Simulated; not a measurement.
# Run report: TiSi2, single-point calculation

The run: single-point calculation of TiSi2 (6 atoms in the cell). Method and program: DFT PBE+D3(BJ), scalar-relativistic, plane waves, PAW, no spin polarisation.

The structure derives from an entry of the Crystallography Open Database. Figures and captions count atoms from 1; the log counts them from 0 in places.

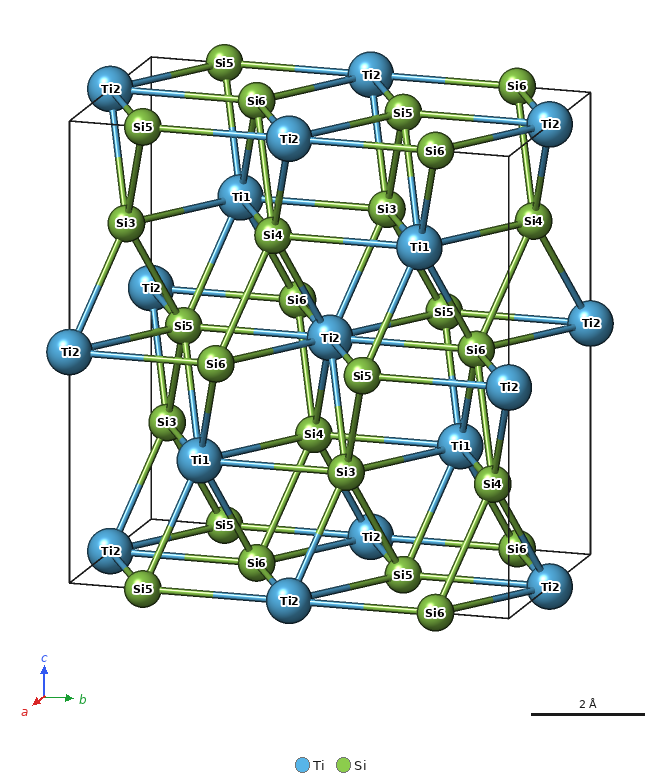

*The input geometry (ball-and-stick view of the cell 4 times as large as that of the calculation, set on its symmetry axes, seen slightly off an axis; atoms are numbered from 1 in the order of the input). An atom can appear more than once, as a periodic image.*

### Input file
```yaml
crystal:
  lattice:
    - [0.0, 4.118, 4.2615]
    - [2.3865, 0.0, 4.2615]
    - [2.3865, 4.118, 0.0]
  atoms:
    - { symbol: Ti, position: [0.75, 0.75, 0.75] }
    - { symbol: Ti, position: [0.5, 0.5, 0.5] }
    - { symbol: Si, position: [0.083, 0.417, 0.083] }
    - { symbol: Si, position: [0.417, 0.083, 0.417] }
    - { symbol: Si, position: [0.167, 0.833, 0.167] }
    - { symbol: Si, position: [0.833, 0.167, 0.833] }
basis:
  ecutwfc: 420
kpoints:
  mp_grid: { grid: [6, 6, 6] }
hamiltonian:
  xc: pbe
  dispersion: d3bj
scf:
  occupations: { method: gaussian, width: 0.1 }
output:
  forces: true
  stress: true
  eigenvalues: true
```

Machine: 2 threads of Intel Xeon (Emerald Rapids), 192 GiB of memory available, shared host.

Launched with:
```bash
dft run input.yaml --threads 2 --pin off --max-ram 5120MiB --backend cpu --events-out ev --progress --plain --runs-dir out
```

### What the program printed
```
Engine: dft, x86_64-unknown-linux-gnu
Pseudopotentials: kind: paw
Pseudopotential: Ti, paw, valence charge 12, recommended cutoff 420 eV (normal), Ti.paw
Pseudopotential: Si, paw, valence charge 4, recommended cutoff 420 eV (normal), Si.paw
Functional definition: PBE
  parameter kappa = 0.804
  parameter beta = 0.06672455060314922
  exchange = pbe_x(kappa = kappa, mu = beta*pi^2/3)
  correlation = pbe_c(beta = beta)
Crystal: 6 atoms, lattice volume = 83.761 Å³
Basis set: ecut = 420 eV, 1617 PW (Γ), exchange–correlation on 80×72×64 points (8 copies of the dense FFT grid, shifted against one another)
Bands: 26, of which v1, the nominal top of the filled ones, is band 20 counted from 1 (19 counted from 0)
Symmetry: 8 space group operations
Space group: Fddd (ITA 70), of the structure as read, at distance tolerance 4.4e-5 Å
k-points: 46 of 216
Non-local potential: Ti, projectors of the file, l = 0: 3, l = 1: 2, l = 2: 3, l = 3: 1
Non-local potential: Si, projectors of the file, l = 0: 2, l = 1: 2, l = 2: 2
PAW form: soft (Blöchl's): semilocal exchange-correlation on the pseudo side does not see the compensation charge
PAW one-centre angular grid: Ti, 590 points (default); XC on 64 Gauss nodes
PAW one-centre angular grid: Si, 110 points (default); XC on 64 Gauss nodes
Initial density: superposition of atomic densities (neutral atoms: chi_scale 0, normalization atom), corrected by the library's trained network
Initial wavefunctions: pseudopotential atomic-orbital guess
Functional: x = pbe(κ = 0.804, μ = 0.2195149727645171), c = pbe(β = 0.06672455060314922)
SCF iter   1: F=—  HF=-7549.175719 eV  |F-HF|=—  |Δ(HF+E_count)|=         —  Δρ=4.19e-3  dr2=2.12e-2  ethr=1.77e-3  ⟨swp⟩=6.1  Hψ=5924  notcnv=0
preconditioner: auto → Kerker (q_TF=auto, 2.412 Å⁻¹)  [metal: Δε(μ)=0.020 eV  Ē_g=6.392 eV  σ=0.100 eV  W_gap=0.11  n_scr=16 (ndim 8)  ℏωp=19.9 eV  f_vac=0.000  D(μ)=1.86/eV (n_scr^D=12)]
SCF iter   2: F=—  HF=-7549.173394 eV  |F-HF|=—  |Δ(HF+E_count)|=   2.33e-3  Δρ=2.08e-3  dr2=4.67e-3  ethr=5.30e-5  ⟨swp⟩=1.1  Hψ=1570  notcnv=0
SCF iter   3: F=—  HF=-7549.172873 eV  |F-HF|=—  |Δ(HF+E_count)|=   5.21e-4  Δρ=5.64e-4  dr2=3.73e-4  ethr=1.17e-5  ⟨swp⟩=2.3  Hψ=1559  notcnv=0
SCF iter   4: F=—  HF=-7549.172802 eV  |F-HF|=—  |Δ(HF+E_count)|=   7.12e-5  Δρ=1.00e-4  dr2=7.36e-6  ethr=9.32e-7  ⟨swp⟩=2.0  Hψ=1624  notcnv=0
SCF iter   5: F=—  HF=-7549.172804 eV  |F-HF|=—  |Δ(HF+E_count)|=   2.35e-6  Δρ=1.76e-5  dr2=1.83e-7  ethr=1.84e-8  ⟨swp⟩=2.0  Hψ=1593  notcnv=0
SCF iter   6: F=-7549.172804 eV  HF=-7549.172804 eV  |F-HF|=1.79e-9  |Δ(HF+E_count)|=   1.56e-8  Δρ=2.01e-6  dr2=3.54e-9  ethr=2.50e-10  ⟨swp⟩=8.2  Hψ=4986  notcnv=0
SCF 1 converged in 6 iterations: F = -7549.172804 eV  dr2 = 3.54e-9
  greatest PAW one-centre occupation: 0.999 electrons in one spin orbital (limit 2), on the Ti atom at site 1 (counted from 0), in its partial waves of l = 0
```

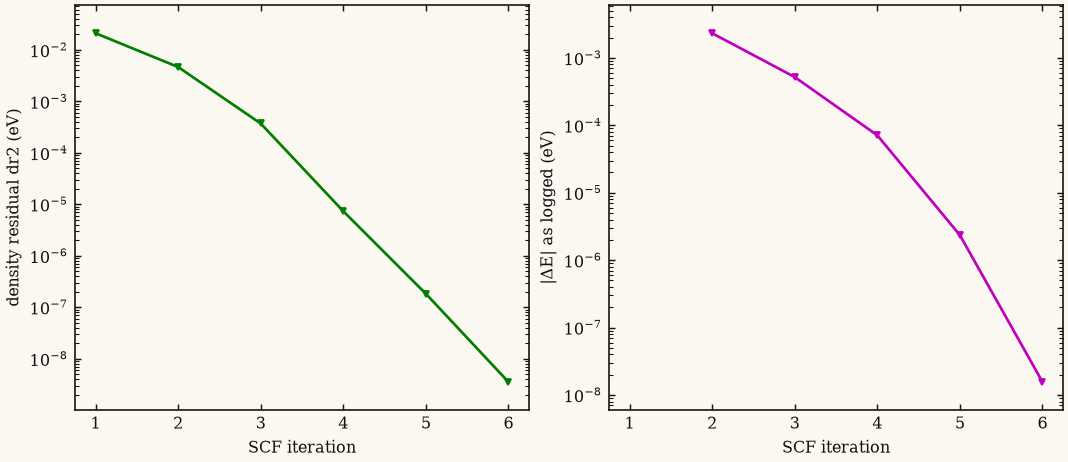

*Convergence of the self-consistent field: density residual dr2 and size of the energy change against the SCF iteration.*

The residual falls at every step.

```
SCF converged after 6 iterations
Free energy (F): -7549.172804 eV
Harris-Foulkes:  -7549.172804 eV  (|F-HF|=1.79e-9)
Internal energy: -7549.163578 eV  (E = F + TS)
E sigma→0 (E₀):  -7549.168191 eV
Entropy (-TS):   -0.009227 eV (-1.538 meV/atom)
Fermi energy:    12.746128 eV
--- Per-component energies (eV) ---
  E_band       = -212.352402
  E_kinetic    = 720.248414
  E_local      = -2028.137371  (includes V_loc(G=0)·N_el)
  E_nonlocal   = 117.087506
  E_hartree    = 886.247816
  E_xc         = -423.767902
  E_vxc        = -441.887439  (∫ρ·V_xc dr)
  E_paw        = -4146.254974  (= ΣΔE_a)
  E_vpaw       = -352.157176  (= ΣTr[D̂ρ^β])
  E_aug_tail   = 0.000236  (compensation charges beyond the density's cutoff)
  E_ewald      = -2671.349290
  E_disp       = -3.238013  (pairwise vdW)
  E_smearing   = -0.009227  (= −TS)
  E_closure    = -0.000000  (closes the sum)
  Σ components = -7549.172804   (vs F -7549.172804, Δ=0.00e0)
--- Forces (eV/Å), atoms counted from 1 ---
  atom   1  Ti     0.00000000     0.00000000     0.00000000
  atom   2  Ti     0.00000000     0.00000000     0.00000000
  atom   3  Si     0.00000000     0.16421913     0.00000000
  atom   4  Si     0.00000000    -0.16421913     0.00000000
  atom   5  Si     0.00000000    -0.16421913     0.00000000
  atom   6  Si     0.00000000     0.16421913     0.00000000
  max |Σ_I F_I| component: 2.78e-17 eV/Å
--- Stress (GPa, compression-positive) ---
       -3.261859       0.000000       0.000000
        0.000000      -4.080006       0.000000
        0.000000       0.000000      -5.108637
  P = ⅓ Tr σ = -4.1502 GPa (-41.502 kbar)
--- Band table (eV; the first three rows and the last of 46) ---
  k-point 0: bands = ["-43.5521", "-43.5232", "-19.9536", "-19.9253", "-19.8549", "-19.8398", "-19.8258", "-19.8108", "0.0828", "5.8200", "6.9578", "7.3112", "7.8446", "8.8242", "8.8814", "10.0376", "10.4240", "10.7217", "10.9520", "11.1677", "11.7388", "14.6963", "15.8796", "15.9757", "16.0591", "16.1016"]
  k-point 1: bands = ["-43.5506", "-43.5246", "-19.9523", "-19.9248", "-19.8622", "-19.8397", "-19.8243", "-19.8109", "0.3759", "5.5206", "5.9406", "7.0725", "8.0902", "8.8535", "9.4276", "9.8519", "10.5536", "10.7716", "11.3232", "11.5510", "11.8219", "14.4013", "15.5265", "15.6698", "15.7902", "15.9667"]
  k-point 2: bands = ["-43.5470", "-43.5280", "-19.9522", "-19.9198", "-19.8801", "-19.8364", "-19.8238", "-19.8099", "1.2033", "4.3527", "5.0721", "6.8852", "7.7686", "8.4410", "9.6768", "10.2695", "10.8077", "11.4189", "11.9726", "12.1808", "12.8938", "13.7997", "15.0440", "15.1891", "15.4202", "15.4766"]
  k-point 45: bands = ["-43.5375", "-43.5375", "-19.9025", "-19.9025", "-19.8946", "-19.8946", "-19.8136", "-19.8136", "2.0207", "2.0207", "7.7041", "7.7041", "7.7565", "7.7565", "9.6675", "9.6675", "11.0652", "11.0652", "11.6385", "11.6385", "13.4773", "13.4773", "15.9037", "15.9037", "16.0983", "16.0983"]
```

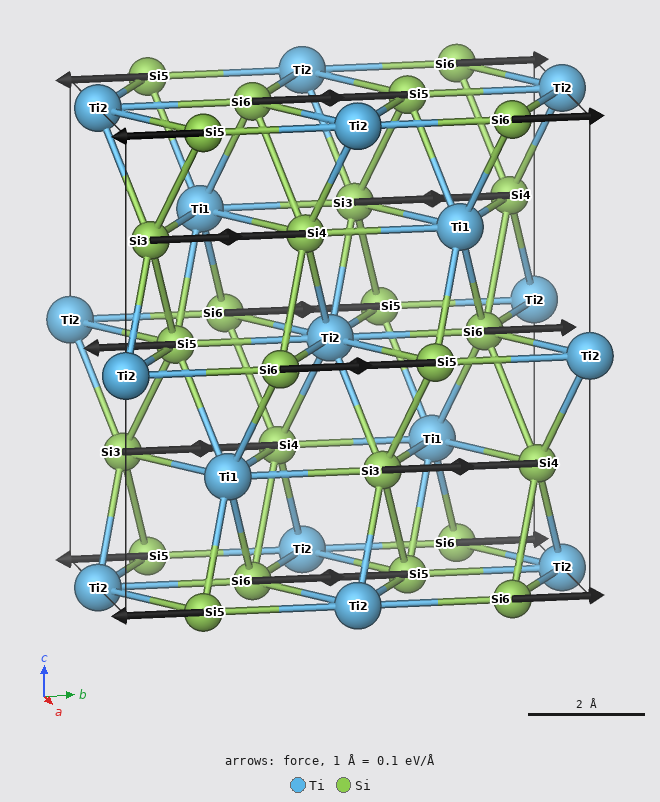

*Forces on the atoms as black arrows (ball-and-stick view of the cell 4 times as large as that of the calculation, set on its symmetry axes, seen slightly off an axis; atoms are numbered from 1 in the order of the input).*

The largest act on all 4 Si atoms (0.16 eV/Å). The geometry is not a stationary point of this energy.

### Results in brief

```json
{"quantity": "outcome", "value": "converged"}
{"quantity": "space group (tolerance 0.01 Å)", "value": "Fddd (70)"}
{"quantity": "electrons treated", "value": "40"}
{"quantity": "free energy", "value": "−7549.1728 eV"}
{"quantity": "Fermi energy", "value": "12.746 eV"}
{"quantity": "gap on the k-point mesh", "value": "none (metallic)"}
{"quantity": "pressure", "value": "−4.15 GPa"}
{"quantity": "largest force (length of the vector)", "value": "0.164 eV/Å"}
{"quantity": "wall time", "value": "2 s (CPU time 3.8 s)"}
{"quantity": "peak memory", "value": "0.47 GiB"}
```
